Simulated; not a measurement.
# GeIF₃: molecular dynamics (part 1 of 2)

- system: GeIF₃, SMILES [F][Ge]([F])([F])[I]
- method: RKS r2SCAN-d4/def2-SVP

The geometry comes from this level: PBE0-D4/def2-TZVP. Figures and captions count atoms from 1; the log counts them from 0 in places.

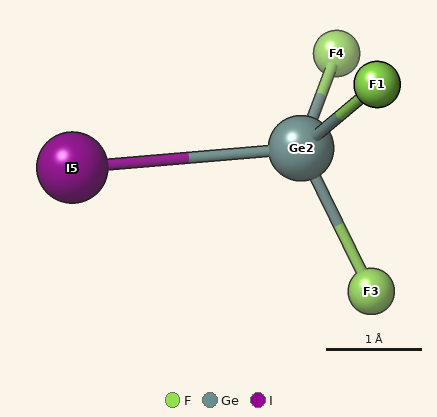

Figure 1. The structure as given in the input (ball-and-stick view, seen at a tilt; atoms are numbered from 1 in the order of the input). Sticks mark near contacts. Bond lengths as drawn: F–Ge 1.71 Å and Ge–I 2.44 Å.

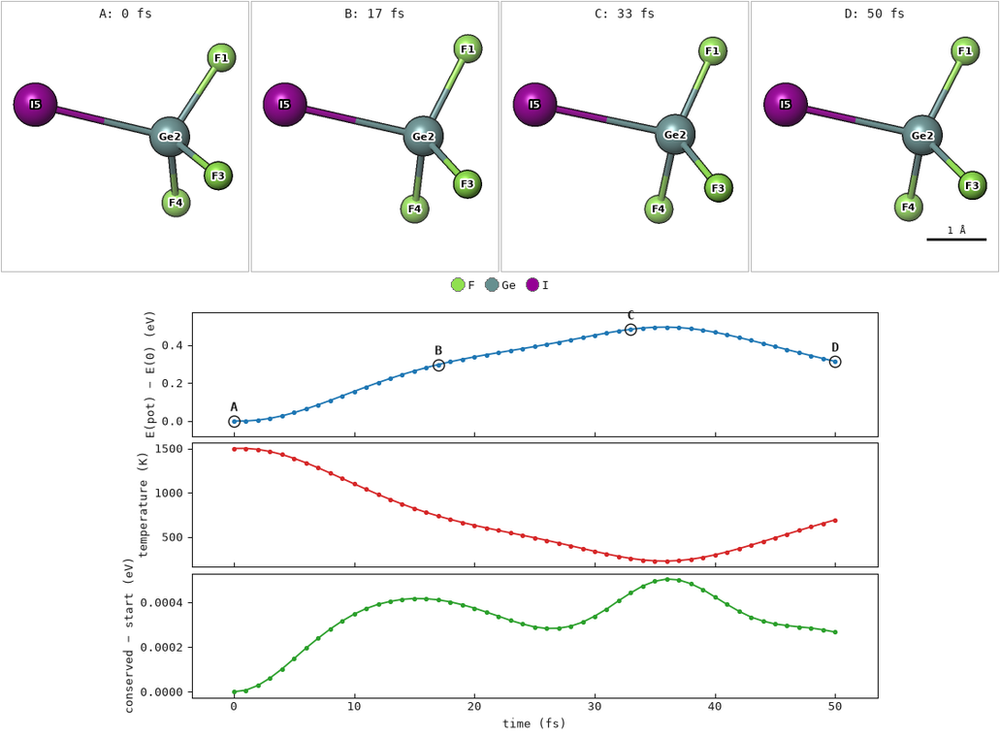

Figure 2. Frames of the molecular dynamics (ball-and-stick, seen at a tilt) above the curves, on which the letters mark them. The trajectory kept here has 51 frames over 50 fs. The temperature starts at 1500 K, ranges from 227 to 1501 K and averages 392 K over the second half. The potential energy ends 0.314 eV above its first value. The conserved quantity stays within 0.0005 eV. After an unweighted best fit of the last frame on the first, the root-mean-square displacement is 0.18 Å.

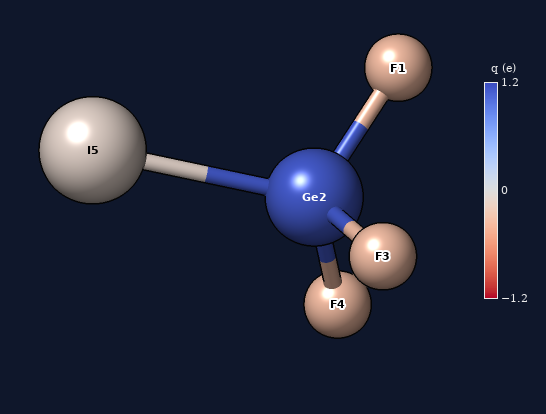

Figure 3. Mulliken charges, as the colour of each atom (ball-and-stick view, seen at a tilt; atoms are numbered from 1 in the order of the input). By element: F −0.35 to −0.33, Ge +1.11 and I −0.10 e.

The input and output of the run follow.

The input
```yaml
crystal:
  periodic: [false, false, false]
  atoms:
    - {symbol: F, position_ang: [0.579950, -0.170686, 1.634212]}
    - {symbol: Ge, position_ang: [0.020284, -0.108496, 0.024839]}
    - {symbol: F, position_ang: [-1.449427, -0.972161, -0.009819]}
    - {symbol: F, position_ang: [1.130359, -1.005363, -0.908185]}
    - {symbol: I, position_ang: [-0.231264, 2.183106, -0.782447]}
basis:
  gaussian: {orbitals: def2-SVP}
hamiltonian: {xc: {name: r2SCAN}, dispersion: d4}
md: {timestep: 1 fs, n_steps: 50, ensemble: nve, temperature: 1500, initial_velocities: maxwell_boltzmann, seed: 440}
```

Command:
```bash
dft run in.yaml --threads 4 --pin off --events-out ev --progress --plain --max-ram 10444MiB
```

What the program printed
```
Functional definition: r2SCAN
  name "r2SCAN"
  cite "Furness, Kaplan, Ning, Perdew & Sun, J. Phys. Chem. Lett. 11, 8208 (2020) doi:10.1021/acs.jpclett.0c02405"
  cite "Furness, Kaplan, Ning, Perdew & Sun, J. Phys. Chem. Lett. 11, 9248 (2020) doi:10.1021/acs.jpclett.0c03077"
  parent r2scan
  parameter k0 = 0.174
  parameter k1 = 0.065
  parameter a1 = 4.9479
  exchange = r2scan_x(k0 = k0, k1 = k1, a1 = a1)
  correlation = r2scan_c
1111 factors; their error is unknown
mean field evaluation 1: about -72755.2253 eV, gradient 5.5e1 eV
mean field evaluation 2: about -72740.0174 eV, gradient 1.1e2 eV
mean field evaluation 4: about -72759.7308 eV, gradient 2.5e0 eV
mean field evaluation 8: about -72759.7563 eV, gradient 1.6e-2 eV
mean field evaluation 16: about -72759.6955 eV, gradient 2.9e-5 eV
mean field -72759.69548889 eV, -2673.8694909237 hartree, gradient 2.9e-5 eV, S^2 0.000000; 0 other end points of the search recorded, 0 dependent functions left out
the calculation of the forces begins
reference -72759.69549671 eV, -2673.8694912113 hartree; 42, 42 occupied and 58, 58 virtual orbitals, 1111 factors
md step     0: t =     0.00 fs  T =  1500.0 K  F+E_penalty+E_count = -72759.72623882 eV  E_kin = 0.581670 eV  conserved = -72759.14456883 eV  (26 SCF iters)
these checks for a lower state are left out or cut short: starts, cluster_reference, orbital_swaps, neighbouring_geometries, increment
1111 factors; their error is unknown
mean field -72759.69582090 eV, -2673.8695031250 hartree, gradient 5.6e-5 eV, S^2 0.000000; 0 other end points of the search recorded, 0 dependent functions left out
the calculation of the forces begins
reference -72759.69582873 eV, -2673.8695034125 hartree; 42, 42 occupied and 58, 58 virtual orbitals, 1111 factors
md step     1: t =     1.00 fs  T =  1500.9 K  F+E_penalty+E_count = -72759.72656709 eV  E_kin = 0.582005 eV  conserved = -72759.14456231 eV  (27 SCF iters)
[... from here on the SCF iterations and repeated set-up lines of each step are left out, up to the last step ...]
md step     2: t =     2.00 fs  T =  1489.1 K  F+E_penalty+E_count = -72759.72198265 eV  E_kin = 0.577441 eV  conserved = -72759.14454120 eV  (26 SCF iters)
md step     3: t =     3.00 fs  T =  1465.5 K  F+E_penalty+E_count = -72759.71278647 eV  E_kin = 0.568279 eV  conserved = -72759.14450782 eV  (26 SCF iters)
md step     4: t =     4.00 fs  T =  1431.2 K  F+E_penalty+E_count = -72759.69947218 eV  E_kin = 0.555006 eV  conserved = -72759.14446658 eV  (26 SCF iters)
md step     5: t =     5.00 fs  T =  1388.0 K  F+E_penalty+E_count = -72759.68266477 eV  E_kin = 0.538244 eV  conserved = -72759.14442124 eV  (26 SCF iters)
md step     6: t =     6.00 fs  T =  1337.6 K  F+E_penalty+E_count = -72759.66306186 eV  E_kin = 0.518687 eV  conserved = -72759.14437438 eV  (26 SCF iters)
md step     7: t =     7.00 fs  T =  1281.8 K  F+E_penalty+E_count = -72759.64138498 eV  E_kin = 0.497055 eV  conserved = -72759.14432982 eV  (26 SCF iters)
md step     8: t =     8.00 fs  T =  1222.5 K  F+E_penalty+E_count = -72759.61833387 eV  E_kin = 0.474045 eV  conserved = -72759.14428904 eV  (26 SCF iters)
md step     9: t =     9.00 fs  T =  1161.2 K  F+E_penalty+E_count = -72759.59455722 eV  E_kin = 0.450304 eV  conserved = -72759.14425298 eV  (26 SCF iters)
md step    10: t =    10.00 fs  T =  1099.6 K  F+E_penalty+E_count = -72759.57063239 eV  E_kin = 0.426410 eV  conserved = -72759.14422236 eV  (26 SCF iters)
md step    11: t =    11.00 fs  T =  1038.9 K  F+E_penalty+E_count = -72759.54705320 eV  E_kin = 0.402856 eV  conserved = -72759.14419744 eV  (26 SCF iters)
md step    12: t =    12.00 fs  T =   980.1 K  F+E_penalty+E_count = -72759.52422431 eV  E_kin = 0.380046 eV  conserved = -72759.14417824 eV  (25 SCF iters)
md step    13: t =    13.00 fs  T =   924.0 K  F+E_penalty+E_count = -72759.50245986 eV  E_kin = 0.358295 eV  conserved = -72759.14416457 eV  (27 SCF iters)
md step    14: t =    14.00 fs  T =   871.2 K  F+E_penalty+E_count = -72759.48198563 eV  E_kin = 0.337830 eV  conserved = -72759.14415608 eV  (27 SCF iters)
md step    15: t =    15.00 fs  T =   822.1 K  F+E_penalty+E_count = -72759.46294359 eV  E_kin = 0.318791 eV  conserved = -72759.14415244 eV  (27 SCF iters)
md step    16: t =    16.00 fs  T =   776.8 K  F+E_penalty+E_count = -72759.44539696 eV  E_kin = 0.301244 eV  conserved = -72759.14415336 eV  (27 SCF iters)
md step    17: t =    17.00 fs  T =   735.4 K  F+E_penalty+E_count = -72759.42933520 eV  E_kin = 0.285177 eV  conserved = -72759.14415849 eV  (26 SCF iters)
md step    18: t =    18.00 fs  T =   697.6 K  F+E_penalty+E_count = -72759.41467978 eV  E_kin = 0.270512 eV  conserved = -72759.14416750 eV  (28 SCF iters)
md step    19: t =    19.00 fs  T =   663.0 K  F+E_penalty+E_count = -72759.40129077 eV  E_kin = 0.257111 eV  conserved = -72759.14418000 eV  (28 SCF iters)
md step    20: t =    20.00 fs  T =   631.2 K  F+E_penalty+E_count = -72759.38897440 eV  E_kin = 0.244779 eV  conserved = -72759.14419531 eV  (28 SCF iters)
md step    21: t =    21.00 fs  T =   601.6 K  F+E_penalty+E_count = -72759.37749367 eV  E_kin = 0.233281 eV  conserved = -72759.14421270 eV  (28 SCF iters)
md step    22: t =    22.00 fs  T =   573.4 K  F+E_penalty+E_count = -72759.36658139 eV  E_kin = 0.222350 eV  conserved = -72759.14423127 eV  (28 SCF iters)
md step    23: t =    23.00 fs  T =   545.9 K  F+E_penalty+E_count = -72759.35595783 eV  E_kin = 0.211708 eV  conserved = -72759.14425020 eV  (28 SCF iters)
md step    24: t =    24.00 fs  T =   518.6 K  F+E_penalty+E_count = -72759.34535062 eV  E_kin = 0.201084 eV  conserved = -72759.14426649 eV  (28 SCF iters)
md step    25: t =    25.00 fs  T =   490.6 K  F+E_penalty+E_count = -72759.33452572 eV  E_kin = 0.190247 eV  conserved = -72759.14427899 eV  (28 SCF iters)
md step    26: t =    26.00 fs  T =   461.7 K  F+E_penalty+E_count = -72759.32331383 eV  E_kin = 0.179028 eV  conserved = -72759.14428577 eV  (27 SCF iters)
md step    27: t =    27.00 fs  T =   431.6 K  F+E_penalty+E_count = -72759.31163998 eV  E_kin = 0.167355 eV  conserved = -72759.14428508 eV  (27 SCF iters)
md step    28: t =    28.00 fs  T =   400.4 K  F+E_penalty+E_count = -72759.29954913 eV  E_kin = 0.155273 eV  conserved = -72759.14427585 eV  (27 SCF iters)
md step    29: t =    29.00 fs  T =   368.7 K  F+E_penalty+E_count = -72759.28722197 eV  E_kin = 0.142964 eV  conserved = -72759.14425773 eV  (27 SCF iters)
md step    30: t =    30.00 fs  T =   337.2 K  F+E_penalty+E_count = -72759.27497830 eV  E_kin = 0.130747 eV  conserved = -72759.14423140 eV  (27 SCF iters)
md step    31: t =    31.00 fs  T =   307.0 K  F+E_penalty+E_count = -72759.26326509 eV  E_kin = 0.119066 eV  conserved = -72759.14419861 eV  (27 SCF iters)
md step    32: t =    32.00 fs  T =   279.7 K  F+E_penalty+E_count = -72759.25262663 eV  E_kin = 0.108464 eV  conserved = -72759.14416240 eV  (27 SCF iters)
md step    33: t =    33.00 fs  T =   256.7 K  F+E_penalty+E_count = -72759.24365539 eV  E_kin = 0.099529 eV  conserved = -72759.14412682 eV  (27 SCF iters)
md step    34: t =    34.00 fs  T =   239.4 K  F+E_penalty+E_count = -72759.23692892 eV  E_kin = 0.092833 eV  conserved = -72759.14409624 eV  (27 SCF iters)
md step    35: t =    35.00 fs  T =   229.2 K  F+E_penalty+E_count = -72759.23294114 eV  E_kin = 0.088866 eV  conserved = -72759.14407479 eV  (27 SCF iters)
md step    36: t =    36.00 fs  T =   226.9 K  F+E_penalty+E_count = -72759.23203899 eV  E_kin = 0.087974 eV  conserved = -72759.14406545 eV  (27 SCF iters)
md step    37: t =    37.00 fs  T =   232.9 K  F+E_penalty+E_count = -72759.23437689 eV  E_kin = 0.090307 eV  conserved = -72759.14406945 eV  (27 SCF iters)
md step    38: t =    38.00 fs  T =   247.1 K  F+E_penalty+E_count = -72759.23989802 eV  E_kin = 0.095812 eV  conserved = -72759.14408597 eV  (27 SCF iters)
md step    39: t =    39.00 fs  T =   268.8 K  F+E_penalty+E_count = -72759.24834692 eV  E_kin = 0.104235 eV  conserved = -72759.14411234 eV  (27 SCF iters)
md step    40: t =    40.00 fs  T =   297.0 K  F+E_penalty+E_count = -72759.25931060 eV  E_kin = 0.115166 eV  conserved = -72759.14414459 eV  (27 SCF iters)
md step    41: t =    41.00 fs  T =   330.3 K  F+E_penalty+E_count = -72759.27227988 eV  E_kin = 0.128102 eV  conserved = -72759.14417819 eV  (28 SCF iters)
md step    42: t =    42.00 fs  T =   367.5 K  F+E_penalty+E_count = -72759.28671853 eV  E_kin = 0.142509 eV  conserved = -72759.14420917 eV  (28 SCF iters)
md step    43: t =    43.00 fs  T =   407.2 K  F+E_penalty+E_count = -72759.30212576 eV  E_kin = 0.157891 eV  conserved = -72759.14423464 eV  (28 SCF iters)
md step    44: t =    44.00 fs  T =   448.3 K  F+E_penalty+E_count = -72759.31808126 eV  E_kin = 0.173828 eV  conserved = -72759.14425338 eV  (28 SCF iters)
md step    45: t =    45.00 fs  T =   490.0 K  F+E_penalty+E_count = -72759.33426593 eV  E_kin = 0.190000 eV  conserved = -72759.14426571 eV  (28 SCF iters)
md step    46: t =    46.00 fs  T =   531.7 K  F+E_penalty+E_count = -72759.35045835 eV  E_kin = 0.206185 eV  conserved = -72759.14427336 eV  (28 SCF iters)
md step    47: t =    47.00 fs  T =   573.1 K  F+E_penalty+E_count = -72759.36651079 eV  E_kin = 0.222232 eV  conserved = -72759.14427871 eV  (28 SCF iters)
md step    48: t =    48.00 fs  T =   613.8 K  F+E_penalty+E_count = -72759.38231455 eV  E_kin = 0.238030 eV  conserved = -72759.14428415 eV  (28 SCF iters)
md step    49: t =    49.00 fs  T =   653.7 K  F+E_penalty+E_count = -72759.39776437 eV  E_kin = 0.253473 eV  conserved = -72759.14429165 eV  (28 SCF iters)
these checks for a lower state are left out or cut short: starts, cluster_reference, orbital_swaps, neighbouring_geometries, increment
1111 factors; their error is unknown
mean field -72759.38185918 eV, -2673.8579652445 hartree, gradient 7.0e-5 eV, S^2 0.000000; 0 other end points of the search recorded, 0 dependent functions left out
the calculation of the forces begins
reference -72759.38186696 eV, -2673.8579655304 hartree; 42, 42 occupied and 58, 58 virtual orbitals, 1111 factors
1111 factors; their error is unknown
mean field -72759.38185918 eV, -2673.8579652445 hartree, gradient 7.0e-5 eV, S^2 0.000000; 1 other end points of the search recorded, 0 dependent functions left out
the calculation of the forces begins
reference -72759.38186696 eV, -2673.8579655304 hartree; 42, 42 occupied and 58, 58 virtual orbitals, 1111 factors
md step    50: t =    50.00 fs  T =   692.2 K  F+E_penalty+E_count = -72759.41272863 eV  E_kin = 0.268426 eV  conserved = -72759.14430234 eV  (27 SCF iters)
Total energy: -72759.41273641 eV, -2673.8590999618 hartree
Atom 0 at     0.623885    -0.015589     1.691256 Å, force    -0.394244    -0.565118    -0.621503 eV/Å
Atom 1 at    -0.042418    -0.124707     0.090615 Å, force     0.686826     1.499755     0.139912 eV/Å
Atom 2 at    -1.360976    -1.153047    -0.110963 Å, force    -0.945078    -0.499202     0.530662 eV/Å
Atom 3 at     0.978596    -0.775522    -1.090502 Å, force     1.020959    -0.789998    -0.185199 eV/Å
Atom 4 at    -0.192478     2.161836    -0.786196 Å, force    -0.368463     0.354563     0.136127 eV/Å
Dipole moment:    -0.090702     0.247043     0.029748 e Å
```

Trajectory as extended XYZ (Å, eV, eV/Å), 51 frames, from step=0 to step=50
```
5
Properties=species:S:1:pos:R:3:forces:R:3 step=0 time_fs=0.0 energy=-72759.72624 temperature=1500.0
F     0.5799   -0.1707    1.6342    0.0975  -0.0174   0.2808
Ge    0.0203   -0.1085    0.0248   -0.0214   0.1962  -0.0691
F    -1.4494   -0.9722   -0.0098   -0.2541  -0.1565  -0.0034
F     1.1304   -1.0054   -0.9082    0.1933  -0.1623  -0.1593
I    -0.2313    2.1831   -0.7824   -0.0153   0.1400  -0.0490
5
Properties=species:S:1:pos:R:3:forces:R:3 step=1 time_fs=1.0 energy=-72759.72657 temperature=1500.9
F     0.5856   -0.1615    1.6451   -0.0179  -0.0475  -0.0240
Ge    0.0181   -0.1117    0.0278    0.1361   0.2979   0.1237
F    -1.4492   -0.9757   -0.0182   -0.2835  -0.1878   0.0338
F     1.1263   -0.9982   -0.9187    0.1848  -0.1672  -0.1069
I    -0.2303    2.1830   -0.7829   -0.0195   0.1046  -0.0268
5
Properties=species:S:1:pos:R:3:forces:R:3 step=2 time_fs=2.0 energy=-72759.72198 temperature=1489.1
F     0.5912   -0.1524    1.6559   -0.1295  -0.0808  -0.3139
Ge    0.0159   -0.1148    0.0307    0.2893   0.3932   0.2988
F    -1.4491   -0.9792   -0.0265   -0.3065  -0.2149   0.0698
F     1.1223   -0.9912   -0.9293    0.1704  -0.1675  -0.0501
I    -0.2293    2.1829   -0.7834   -0.0238   0.0700  -0.0046
5
Properties=species:S:1:pos:R:3:forces:R:3 step=3 time_fs=3.0 energy=-72759.71279 temperature=1465.5
F     0.5967   -0.1433    1.6666   -0.2353  -0.1170  -0.5843
Ge    0.0137   -0.1179    0.0337    0.4346   0.4814   0.4516
F    -1.4491   -0.9830   -0.0348   -0.3220  -0.2370   0.1046
F     1.1184   -0.9842   -0.9399    0.1509  -0.1637   0.0108
I    -0.2283    2.1829   -0.7839   -0.0282   0.0362   0.0174
5
Properties=species:S:1:pos:R:3:forces:R:3 step=4 time_fs=4.0 energy=-72759.69947 temperature=1431.2
F     0.6022   -0.1343    1.6769   -0.3340  -0.1554  -0.8318
Ge    0.0117   -0.1210    0.0368    0.5688   0.5617   0.5790
F    -1.4494   -0.9868   -0.0431   -0.3287  -0.2533   0.1384
F     1.1146   -0.9774   -0.9505    0.1267  -0.1564   0.0753
I    -0.2273    2.1828   -0.7844   -0.0328   0.0035   0.0391
5
Properties=species:S:1:pos:R:3:forces:R:3 step=5 time_fs=5.0 energy=-72759.68267 temperature=1388.0
F     0.6074   -0.1253    1.6869   -0.4245  -0.1956  -1.0542
Ge    0.0096   -0.1239    0.0399    0.6893   0.6333   0.6792
F    -1.4497   -0.9907   -0.0513   -0.3260  -0.2632   0.1714
F     1.1108   -0.9706   -0.9611    0.0988  -0.1463   0.1430
I    -0.2263    2.1827   -0.7848   -0.0376  -0.0282   0.0606
5
Properties=species:S:1:pos:R:3:forces:R:3 step=6 time_fs=6.0 energy=-72759.66306 temperature=1337.6
F     0.6125   -0.1164    1.6963   -0.5062  -0.2369  -1.2505
Ge    0.0077   -0.1268    0.0431    0.7940   0.6960   0.7515
F    -1.4503   -0.9948   -0.0594   -0.3131  -0.2664   0.2041
F     1.1071   -0.9638   -0.9716    0.0678  -0.1339   0.2132
I    -0.2253    2.1826   -0.7853   -0.0425  -0.0588   0.0817
5
Properties=species:S:1:pos:R:3:forces:R:3 step=7 time_fs=7.0 energy=-72759.64138 temperature=1281.8
F     0.6172   -0.1077    1.7051   -0.5788  -0.2789  -1.4204
Ge    0.0059   -0.1296    0.0464    0.8813   0.7496   0.7961
F    -1.4510   -0.9990   -0.0674   -0.2898  -0.2625   0.2364
F     1.1034   -0.9572   -0.9819    0.0347  -0.1199   0.2854
I    -0.2243    2.1825   -0.7858   -0.0475  -0.0882   0.1025
5
Properties=species:S:1:pos:R:3:forces:R:3 step=8 time_fs=8.0 energy=-72759.61833 temperature=1222.5
F     0.6217   -0.0991    1.7131   -0.6420  -0.3210  -1.5641
Ge    0.0042   -0.1323    0.0499    0.9504   0.7941   0.8137
F    -1.4519   -1.0034   -0.0753   -0.2562  -0.2516   0.2689
F     1.0998   -0.9506   -0.9922    0.0005  -0.1051   0.3588
I    -0.2234    2.1825   -0.7862   -0.0527  -0.1164   0.1227
5
Properties=species:S:1:pos:R:3:forces:R:3 step=9 time_fs=9.0 energy=-72759.59456 temperature=1161.2
F     0.6259   -0.0907    1.7204   -0.6960  -0.3628  -1.6824
Ge    0.0026   -0.1348    0.0534    1.0008   0.8301   0.8057
F    -1.4528   -1.0079   -0.0830   -0.2127  -0.2339   0.3016
F     1.0961   -0.9441   -1.0022   -0.0340  -0.0901   0.4326
I    -0.2224    2.1824   -0.7867   -0.0581  -0.1432   0.1425
5
Properties=species:S:1:pos:R:3:forces:R:3 step=10 time_fs=10.0 energy=-72759.57063 temperature=1099.6
F     0.6297   -0.0824    1.7268   -0.7408  -0.4040  -1.7760
Ge    0.0012   -0.1373    0.0571    1.0324   0.8579   0.7733
F    -1.4539   -1.0125   -0.0906   -0.1601  -0.2096   0.3348
F     1.0924   -0.9376   -1.0121   -0.0678  -0.0756   0.5061
I    -0.2214    2.1823   -0.7871   -0.0636  -0.1687   0.1617
5
Properties=species:S:1:pos:R:3:forces:R:3 step=11 time_fs=11.0 energy=-72759.54705 temperature=1038.9
F     0.6331   -0.0744    1.7323   -0.7765  -0.4440  -1.8456
Ge   -0.0001   -0.1396    0.0608    1.0453   0.8785   0.7182
F    -1.4551   -1.0172   -0.0980   -0.0994  -0.1795   0.3686
F     1.0887   -0.9311   -1.0216   -0.1001  -0.0621   0.5784
I    -0.2205    2.1821   -0.7875   -0.0693  -0.1928   0.1804
5
Properties=species:S:1:pos:R:3:forces:R:3 step=12 time_fs=12.0 energy=-72759.52422 temperature=980.1
F     0.6362   -0.0666    1.7369   -0.8032  -0.4827  -1.8920
Ge   -0.0013   -0.1419    0.0646    1.0403   0.8926   0.6418
F    -1.4563   -1.0220   -0.1053   -0.0320  -0.1443   0.4031
F     1.0850   -0.9247   -1.0309   -0.1300  -0.0502   0.6487
I    -0.2195    2.1820   -0.7879   -0.0752  -0.2154   0.1984
```

Cost: the run behind this (5 atoms in its input) needed 76 s on 4 threads of Arm Neoverse V2. The host was shared, so the time is rough. The program was a development build.
